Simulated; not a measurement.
**Geometry relaxation of Ti$_{6}$Al$_{6}$N (part 1 of 2)**

The run: geometry relaxation of Ti$_{6}$Al$_{6}$N (slab, 13 atoms in the cell). Method and program: DFT PBE, scalar-relativistic, plane waves, PAW, PAW set soft_1, no spin polarisation.

The structure derives from an entry of the Crystallography Open Database. The input holds or restrains some coordinates. Forces given for the steps count only the free coordinates.

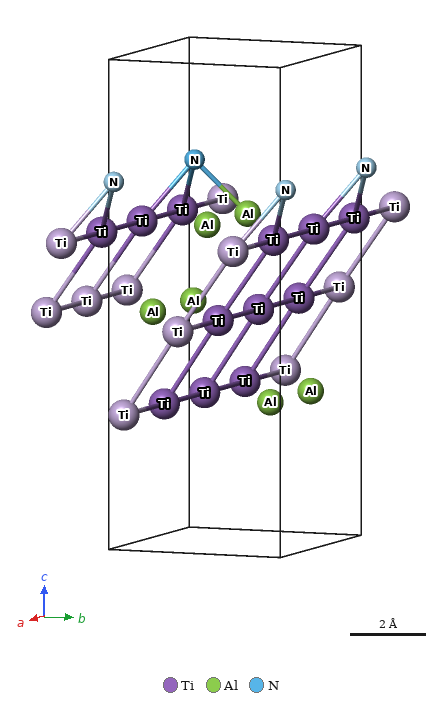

**Figure 1.** The input geometry (ball-and-stick view of the cell of the calculation, with the vacuum cut short, seen slightly off an axis; neighbours outside the cell are drawn fainter). An atom can appear more than once, as a periodic image.

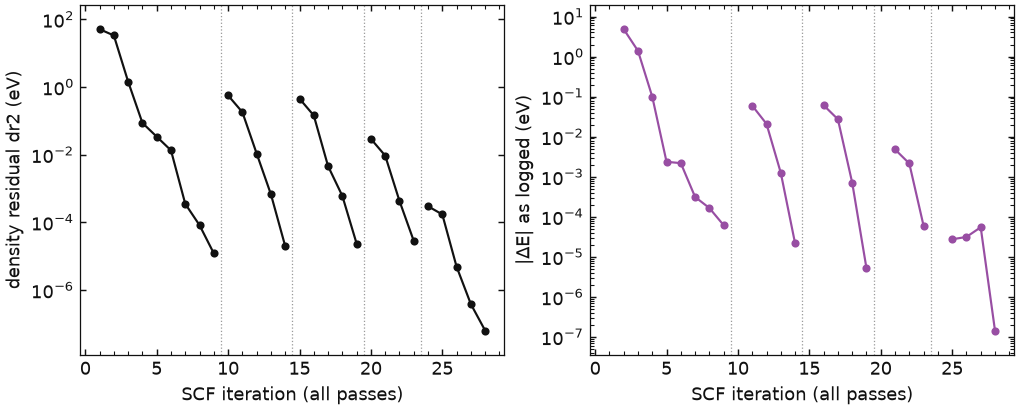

**Figure 2.** Convergence of the self-consistent field: density residual dr2 and size of the energy change against the SCF iteration. The dotted lines part the SCF passes of the relaxation: geometry steps, rejected trials and re-solves on a re-selected basis. The 5 passes take 4 to 9 iterations each, 28 in all.

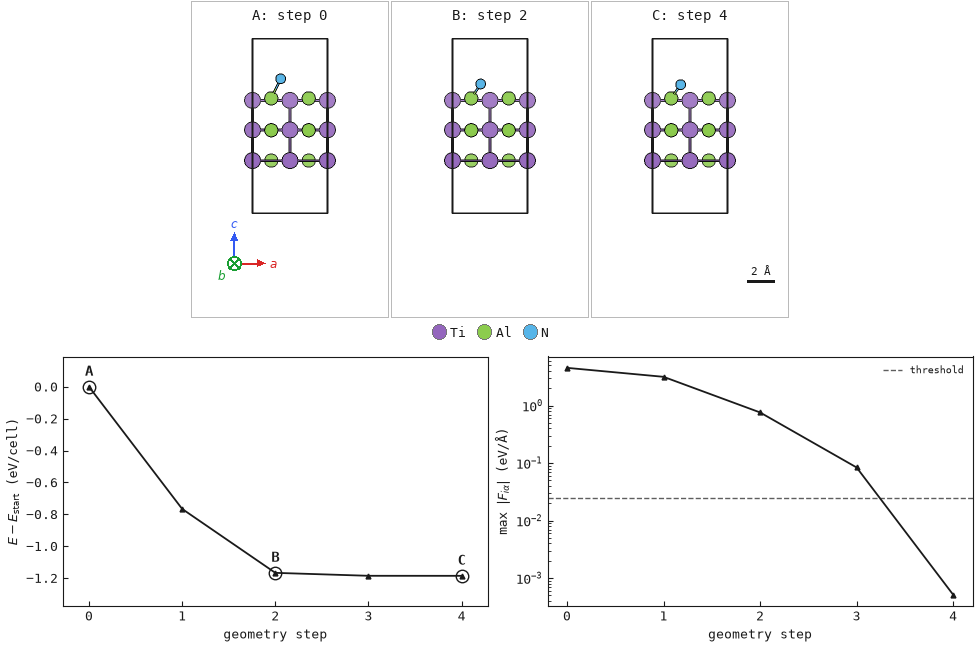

**Figure 3.** Frames of the restrained relaxation (ball-and-stick view of the cell of the calculation, with the vacuum cut short, along the b axis) above the curves, on which the letters mark them (the first geometry is step 0 here and step 1 in the log).

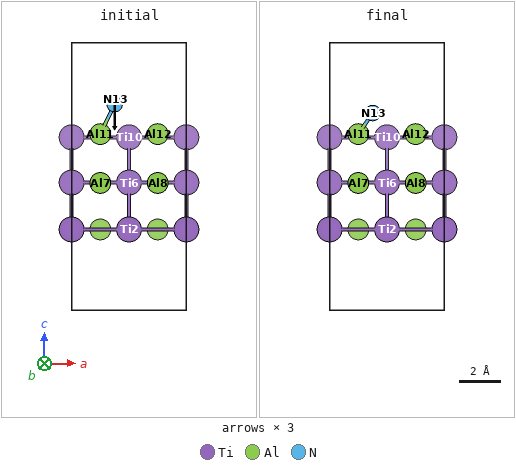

**Figure 4.** Before (left) and after (right) the restrained relaxation, at one scale (ball-and-stick view of the cell of the calculation, with the vacuum cut short, along the b axis). The black arrows give the displacements, magnified 3 times. Over 4 geometry steps the energy falls by 1.186 eV per cell of the calculation. Largest force component: 4.5 eV/Å at the start, 0.00051 eV/Å at the end. The atom that moves furthest is N13 (0.44 Å). Al and Ti stay in place. The lattice vectors keep their values. Among the contacts that change: Ti10–N13 2.158 → 1.849 Å, Al11–N13 2.051 → 1.762 Å, Ti9–N13 2.939 → 2.720 Å. Among the angles that change: Ti10–N13–Al11 85.0° → 103.9°, Ti9–N13–Al11 66.8° → 75.4°, Ti9–N13–Ti10 65.1° → 73.5°. (Atoms are counted from 1 in the order of the input.)

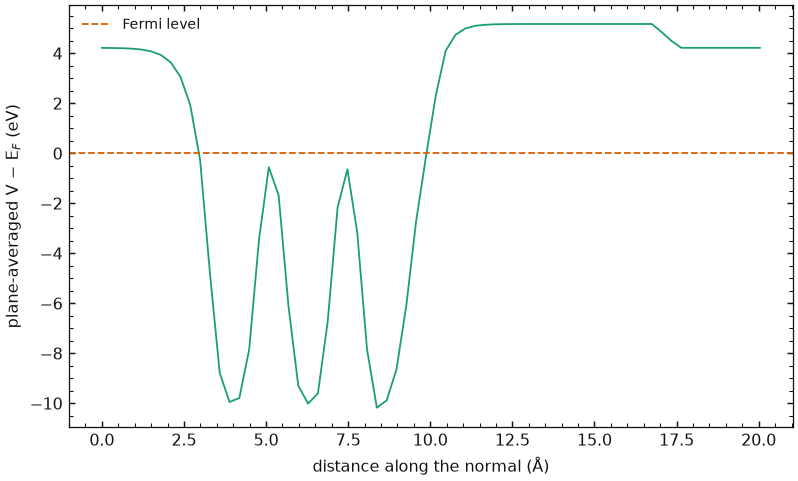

**Figure 5.** Plane average of the electrostatic potential energy of an electron across the cell, from the Fermi level. The vacuum level lies 5.17 eV above the Fermi level on the upper side and 4.22 eV on the lower.

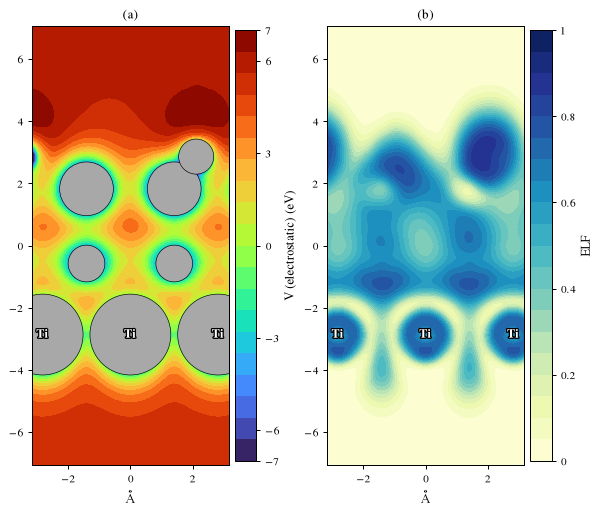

**Figure 6.** (a) electrostatic potential energy of an electron; (b) ELF on the (010) plane of the calculation cell, a cut from vacuum to vacuum. Grey discs, where drawn, cover atomic cores. The section cuts through Ti sites. Ti–Ti (2.82 Å): the ELF is about 0.30 at the midpoint (no localised pair between them). The strong features right at Ti lie inside the PAW spheres (semicore, d or f shells) and say nothing about bonding. In a PAW calculation such maps are meaningful between the atoms, not at the nuclei.

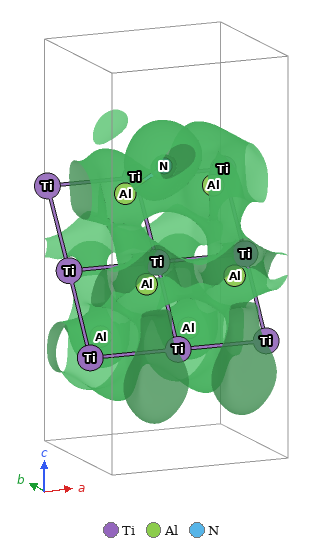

**Figure 7.** Isosurface of the ELF at 0.6 (green), seen slightly off an axis. Only the valence region is drawn (cores and ρ < 0.01 e/Å³ removed). Sticks mark near contacts. Profiles from the grid: Al–N (1.76 Å): the ELF is about 0.80 at the midpoint. Ti–N (1.85 Å): the ELF is about 0.35 at the midpoint.

The input and output of the run follow.

Input file
```yaml
crystal:
  lattice:
    - [5.6437148484, 0.0, 0.0]
    - [0.0, 4.9580382202, 0.0]
    - [0.0, 0.0, 20.1871503241]
  atoms:
    - { symbol: Ti, position: [0.0, 0.32392942, 0.198145847] }
    - { symbol: Ti, position: [0.5, 0.32392942, 0.198145847] }
    - { symbol: Al, position: [0.25, 0.82392942, 0.198145847] }
    - { symbol: Al, position: [0.75, 0.82392942, 0.198145847] }
    - { symbol: Ti, position: [0.0, 0.6376472326, 0.3123548605] }
    - { symbol: Ti, position: [0.5, 0.6376472326, 0.3123548605] }
    - { symbol: Al, position: [0.25, 0.1401678783, 0.3113266784] }
    - { symbol: Al, position: [0.75, 0.1401678783, 0.3113266784] }
    - { symbol: Ti, position: [0.0, 0.9594831316, 0.4225709848] }
    - { symbol: Ti, position: [0.5, 0.9594831316, 0.4225709848] }
    - { symbol: Al, position: [0.25, 0.4565330558, 0.4303306898] }
    - { symbol: Al, position: [0.75, 0.4565330558, 0.4303306898] }
    - { symbol: "N", position: [0.375, 1.2065330558, 0.5033364149] }
basis:
  ecutwfc: 420
kpoints:
  mp_grid: { grid: [5, 6, 1] }
hamiltonian:
  xc: pbe
  pseudopotentials: { kind: paw, paw: { folder: soft_1 } }
scf:
  occupations: { method: gaussian, width: 0.1 }
output:
  forces: true
  eigenvalues: true
  write_density: true
  write_potential: true
  elf: true
  volumetric_format: npy
relax:
  adjacent_minimum: "off"
  f_tol: 0.025
  max_steps: 16
  constraints:
    - { sites: [0, 1, 2, 3, 4, 5, 6, 7, 8, 9, 10, 11] }
    - { sites: [12], fix: xy }
efield:
  axis: 3
  dipole_correction: true
  ramp_width: 0.04
```

Run as:
```bash
dft run input.yaml --threads 4 --pin off --max-ram 12288MiB --backend cpu --events-out ev --progress --plain --runs-dir out
```

Output
```
Engine: dft, aarch64-unknown-linux-gnu
Pseudopotentials: kind: paw
Pseudopotential: Ti, paw, valence charge 12, recommended cutoff 420 eV (normal), [file]
Pseudopotential: Al, paw, valence charge 3, recommended cutoff 420 eV (normal), [file]
Pseudopotential: N, paw, valence charge 5, recommended cutoff 420 eV (normal), [file]
Functional definition: PBE
  parameter kappa = 0.804
  parameter beta = 0.06672455060314922
  exchange = pbe_x(kappa = kappa, mu = beta*pi^2/3)
  correlation = pbe_c(beta = beta)
Crystal: 13 atoms, lattice volume = 564.872 Å³
Basis set: ecut = 420 eV, 11073 PW (Γ), exchange–correlation on 80×72×270 points (8 copies of the dense FFT grid, shifted against one another)
Bands: 61, of which v1, the nominal top of the filled ones, is band 48 counted from 1 (47 counted from 0)
Symmetry: 1 space group operations
Space group: P1 (ITA 1), of the structure as read, at distance tolerance 8.3e-5 Å
k-points: 16 of 30 (time reversal used)
Non-local potential: Ti, projectors of the file, l = 0: 3, l = 1: 2, l = 2: 3, l = 3: 1
Non-local potential: Al, projectors of the file, l = 0: 2, l = 1: 2, l = 2: 1
Non-local potential: N, projectors of the file, l = 0: 2, l = 1: 2, l = 2: 1
PAW form: soft (Blöchl's): semilocal exchange-correlation on the pseudo side does not see the compensation charge
PAW one-centre angular grid: Ti, 590 points (default); XC on 64 Gauss nodes
PAW one-centre angular grid: Al, 110 points (default); XC on 64 Gauss nodes
PAW one-centre angular grid: N, 110 points (default); XC on 64 Gauss nodes
Initial density: superposition of atomic densities (neutral atoms: chi_scale 0, normalization atom)
Initial wavefunctions: pseudopotential atomic-orbital guess
Functional: x = pbe(κ = 0.804, μ = 0.2195149727645171), c = pbe(β = 0.06672455060314922)
SCF iter   1: F=—  HF=-18611.776438 eV  |F-HF|=—  |Δ(HF+E_count)|=         —  Δρ=4.75e-2  dr2=5.08e1  ethr=3.10e-3  p=0.000 e·Å  D=6.75e-7 V/Å  ΔV_dip=-0.00 eV  dr2_dipole=5.47e0  V_vac-E_F(+/−)=7.75/7.75 eV  ⟨swp⟩=8.6  Hψ=5114  notcnv=0
efield: sawtooth ramp at fractional position 0.8307 (placed from the atoms, in the widest stretch of the axis that holds none; the zero of the levels goes with the place), width 0.0400; the density the first Hamiltonian is built on has a dipole p = 0.000 e·Å; the dipole correction subtracts the counter field D = 6.75e-7 V/Å, which shifts the + side's vacuum level by -0.00 eV against the − side's; the planar-averaged density in the ramp window peaks in size at 1.1e-6 e/Å³
preconditioner: auto → LDOS  [metal: Δε(μ)=0.018 eV  Ē_g=4.452 eV  σ=0.100 eV  W_gap=0.10  n_scr=84 (ndim 8)  ℏωp=10.7 eV  f_vac=0.520  D(μ)=10.77/eV (n_scr^D=66)  β→1.0]
SCF iter   2: F=—  HF=-18606.938102 eV  |F-HF|=—  |Δ(HF+E_count)|=    4.84e0  Δρ=4.37e-2  dr2=3.30e1  ethr=3.10e-3  p=-0.326 e·Å  D=-1.04e-1 V/Å  ΔV_dip=2.11 eV  dr2_dipole=3.80e0  V_vac-E_F(+/−)=5.91/3.81 eV  ⟨swp⟩=4.0  Hψ=2683  notcnv=0  defer=70
SCF iter   3: F=—  HF=-18605.551888 eV  |F-HF|=—  |Δ(HF+E_count)|=    1.39e0  Δρ=8.88e-3  dr2=1.43e0  ethr=3.10e-3  p=-0.147 e·Å  D=-4.72e-2 V/Å  ΔV_dip=0.95 eV  dr2_dipole=2.43e-1  V_vac-E_F(+/−)=6.10/5.14 eV  ⟨swp⟩=3.6  Hψ=2492  notcnv=0  defer=62
SCF iter   4: F=—  HF=-18605.452276 eV  |F-HF|=—  |Δ(HF+E_count)|=   9.96e-2  Δρ=2.85e-3  dr2=8.60e-2  ethr=1.50e-3  p=-0.245 e·Å  D=-7.86e-2 V/Å  ΔV_dip=1.59 eV  dr2_dipole=2.74e-3  V_vac-E_F(+/−)=6.06/4.47 eV  ⟨swp⟩=2.1  Hψ=1284  notcnv=0  defer=62
SCF iter   5: F=—  HF=-18605.449919 eV  |F-HF|=—  |Δ(HF+E_count)|=   2.36e-3  Δρ=1.76e-3  dr2=3.38e-2  ethr=9.05e-5  p=-0.254 e·Å  D=-8.14e-2 V/Å  ΔV_dip=1.64 eV  dr2_dipole=4.40e-3  V_vac-E_F(+/−)=5.91/4.27 eV  ⟨swp⟩=3.1  Hψ=2007  notcnv=0  defer=62
SCF iter   6: F=—  HF=-18605.452102 eV  |F-HF|=—  |Δ(HF+E_count)|=   2.18e-3  Δρ=8.58e-4  dr2=1.33e-2  ethr=3.55e-5  p=-0.258 e·Å  D=-8.26e-2 V/Å  ΔV_dip=1.67 eV  dr2_dipole=1.79e-3  V_vac-E_F(+/−)=5.89/4.22 eV  ⟨swp⟩=2.7  Hψ=1463  notcnv=0  defer=62
SCF iter   7: F=—  HF=-18605.452414 eV  |F-HF|=—  |Δ(HF+E_count)|=   3.12e-4  Δρ=2.47e-4  dr2=3.49e-4  ethr=1.40e-5  p=-0.257 e·Å  D=-8.22e-2 V/Å  ΔV_dip=1.66 eV  dr2_dipole=2.74e-7  V_vac-E_F(+/−)=5.89/4.23 eV  ⟨swp⟩=1.1  Hψ=994  notcnv=0  defer=62
SCF iter   8: F=—  HF=-18605.452579 eV  |F-HF|=—  |Δ(HF+E_count)|=   1.65e-4  Δρ=1.17e-4  dr2=8.18e-5  ethr=3.67e-7  p=-0.257 e·Å  D=-8.23e-2 V/Å  ΔV_dip=1.66 eV  dr2_dipole=3.11e-6  V_vac-E_F(+/−)=5.88/4.22 eV  ⟨swp⟩=2.8  Hψ=1658  notcnv=0  defer=62
SCF iter   9: F=-18605.452654 eV  HF=-18605.452640 eV  |F-HF|=1.39e-5  |Δ(HF+E_count)|=   6.15e-5  Δρ=4.99e-5  dr2=1.20e-5  ethr=1.64e-8  p=-0.258 e·Å  D=-8.25e-2 V/Å  ΔV_dip=1.67 eV  dr2_dipole=4.75e-7  V_vac-E_F(+/−)=5.88/4.22 eV  ⟨swp⟩=26.6  Hψ=10637  notcnv=0
SCF 1 converged in 9 iterations: F = -18605.452654 eV  dr2 = 1.20e-5
  greatest PAW one-centre occupation: 0.999 electrons in one spin orbital (limit 2), on the Ti atom at site 0 (counted from 0), in its partial waves of l = 0
relax step   1: F+E_penalty+E_count = -18605.45265401 eV  Δ(F+E_penalty+E_count) = +0.000e0 eV  max|allowed force component| = 4.536e0 eV/Å  Δτ_max = 0.0000 Å  (9 SCF iters, dr2 threshold 1.56e-5 eV, accepted)
Initial density: handed on by an earlier stage of this run
Initial wavefunctions: those handed on with the density
iter 1 solved again at ethr=5.57e-4 eV; its pass at ethr=3.10e-3 eV (dr2=5.29e-1 eV) is discarded
SCF iter   1: F=—  HF=-18606.300494 eV  |F-HF|=—  |Δ(HF+E_count)|=         —  Δρ=8.50e-3  dr2=5.58e-1  ethr=5.57e-4  p=-0.258 e·Å  D=-8.25e-2 V/Å  ΔV_dip=1.67 eV  dr2_dipole=4.05e-2  V_vac-E_F(+/−)=5.90/4.23 eV  ⟨swp⟩=1.1  Hψ=3032  notcnv=0  defer=69
efield: sawtooth ramp at fractional position 0.8307 (handed on by an earlier solve), width 0.0400; the density the first Hamiltonian is built on has a dipole p = -0.258 e·Å; the dipole correction subtracts the counter field D = -8.25e-2 V/Å, which shifts the + side's vacuum level by +1.67 eV against the − side's; the planar-averaged density in the ramp window peaks in size at 1.8e-6 e/Å³
preconditioner: auto → LDOS  [metal: Δε(μ)=0.010 eV  Ē_g=4.088 eV  σ=0.100 eV  W_gap=0.06  n_scr=84 (ndim 8)  ℏωp=10.7 eV  f_vac=0.545  D(μ)=14.02/eV (n_scr^D=92)  β→1.0]
SCF iter   2: F=—  HF=-18606.241004 eV  |F-HF|=—  |Δ(HF+E_count)|=   5.95e-2  Δρ=4.88e-3  dr2=1.79e-1  ethr=5.57e-4  p=-0.199 e·Å  D=-6.36e-2 V/Å  ΔV_dip=1.28 eV  dr2_dipole=9.61e-4  V_vac-E_F(+/−)=5.50/4.22 eV  ⟨swp⟩=2.2  Hψ=1433  notcnv=0  defer=69
SCF iter   3: F=—  HF=-18606.220148 eV  |F-HF|=—  |Δ(HF+E_count)|=   2.09e-2  Δρ=1.14e-3  dr2=1.07e-2  ethr=1.88e-4  p=-0.213 e·Å  D=-6.83e-2 V/Å  ΔV_dip=1.38 eV  dr2_dipole=1.58e-4  V_vac-E_F(+/−)=5.60/4.22 eV  ⟨swp⟩=2.0  Hψ=1451  notcnv=0  defer=69
SCF iter   4: F=—  HF=-18606.218903 eV  |F-HF|=—  |Δ(HF+E_count)|=   1.25e-3  Δρ=2.48e-4  dr2=6.66e-4  ethr=1.13e-5  p=-0.213 e·Å  D=-6.83e-2 V/Å  ΔV_dip=1.38 eV  dr2_dipole=3.62e-5  V_vac-E_F(+/−)=5.60/4.22 eV  ⟨swp⟩=2.7  Hψ=1355  notcnv=0  defer=69
SCF iter   5: F=-18606.218895 eV  HF=-18606.218881 eV  |F-HF|=1.36e-5  |Δ(HF+E_count)|=   2.18e-5  Δρ=6.38e-5  dr2=1.96e-5  ethr=1.05e-7  p=-0.213 e·Å  D=-6.83e-2 V/Å  ΔV_dip=1.38 eV  dr2_dipole=3.24e-7  V_vac-E_F(+/−)=5.60/4.22 eV  ⟨swp⟩=24.6  Hψ=11479  notcnv=0
SCF 2 converged in 5 iterations: F = -18606.218895 eV  dr2 = 1.96e-5
relax step   2: F+E_penalty+E_count = -18606.21889470 eV  Δ(F+E_penalty+E_count) = -7.662e-1 eV  max|allowed force component| = 3.166e0 eV/Å  Δτ_max = 0.1950 Å  (5 SCF iters, dr2 threshold 1.00e-4 eV, accepted)
iter 1 solved again at ethr=4.45e-4 eV; its pass at ethr=3.10e-3 eV (dr2=4.23e-1 eV) is discarded
SCF iter   1: F=—  HF=-18606.708482 eV  |F-HF|=—  |Δ(HF+E_count)|=         —  Δρ=7.85e-3  dr2=4.48e-1  ethr=4.45e-4  p=-0.213 e·Å  D=-6.83e-2 V/Å  ΔV_dip=1.38 eV  dr2_dipole=1.33e-2  V_vac-E_F(+/−)=5.61/4.23 eV  ⟨swp⟩=1.8  Hψ=3043  notcnv=0  defer=74
efield: sawtooth ramp at fractional position 0.8307 (handed on by an earlier solve), width 0.0400; the density the first Hamiltonian is built on has a dipole p = -0.213 e·Å; the dipole correction subtracts the counter field D = -6.83e-2 V/Å, which shifts the + side's vacuum level by +1.38 eV against the − side's; the planar-averaged density in the ramp window peaks in size at 2.7e-6 e/Å³
preconditioner: auto → LDOS  [metal: Δε(μ)=0.007 eV  Ē_g=4.169 eV  σ=0.100 eV  W_gap=0.04  n_scr=84 (ndim 8)  ℏωp=10.7 eV  f_vac=0.548  D(μ)=14.36/eV (n_scr^D=92)  β→1.0]
SCF iter   2: F=—  HF=-18606.647629 eV  |F-HF|=—  |Δ(HF+E_count)|=   6.09e-2  Δρ=4.48e-3  dr2=1.43e-1  ethr=4.45e-4  p=-0.139 e·Å  D=-4.45e-2 V/Å  ΔV_dip=0.90 eV  dr2_dipole=8.20e-4  V_vac-E_F(+/−)=5.12/4.22 eV  ⟨swp⟩=2.9  Hψ=1457  notcnv=0  defer=74
SCF iter   3: F=—  HF=-18606.620420 eV  |F-HF|=—  |Δ(HF+E_count)|=   2.72e-2  Δρ=7.64e-4  dr2=4.55e-3  ethr=1.51e-4  p=-0.163 e·Å  D=-5.22e-2 V/Å  ΔV_dip=1.05 eV  dr2_dipole=1.43e-4  V_vac-E_F(+/−)=5.27/4.22 eV  ⟨swp⟩=2.0  Hψ=1536  notcnv=0  defer=74
SCF iter   4: F=—  HF=-18606.619708 eV  |F-HF|=—  |Δ(HF+E_count)|=   7.12e-4  Δρ=2.32e-4  dr2=5.99e-4  ethr=4.79e-6  p=-0.161 e·Å  D=-5.16e-2 V/Å  ΔV_dip=1.04 eV  dr2_dipole=5.10e-5  V_vac-E_F(+/−)=5.26/4.22 eV  ⟨swp⟩=2.9  Hψ=1649  notcnv=0  defer=74
SCF iter   5: F=-18606.619710 eV  HF=-18606.619703 eV  |F-HF|=6.77e-6  |Δ(HF+E_count)|=   5.20e-6  Δρ=6.02e-5  dr2=2.33e-5  ethr=1.05e-7  p=-0.161 e·Å  D=-5.16e-2 V/Å  ΔV_dip=1.04 eV  dr2_dipole=1.35e-6  V_vac-E_F(+/−)=5.26/4.22 eV  ⟨swp⟩=24.6  Hψ=11124  notcnv=0
SCF 3 converged in 5 iterations: F = -18606.619710 eV  dr2 = 2.33e-5
  Residual-converged pass: ⟨swp⟩=1.1  Hψ=1041  notcnv=0  max |occ|·‖R‖ = 7.1e-9 eV (tolerance 1.0e-8 eV)  dr2=2.33e-5  dr2_onsite=1.20e-6  max |Δocc| = 9.3e-11
relax step   3: F+E_penalty+E_count = -18606.61970961 eV  Δ(F+E_penalty+E_count) = -4.008e-1 eV  max|allowed force component| = 7.604e-1 eV/Å  Δτ_max = 0.1950 Å  (5 SCF iters, dr2 threshold 1.00e-4 eV, accepted)
```

A run of the PBE relaxation behind this (13 atoms in its input) took 93 s (wall time) on 4 threads of Arm Neoverse V1, with a peak memory of 1.3 GiB. The host was shared, and the program was a development build.
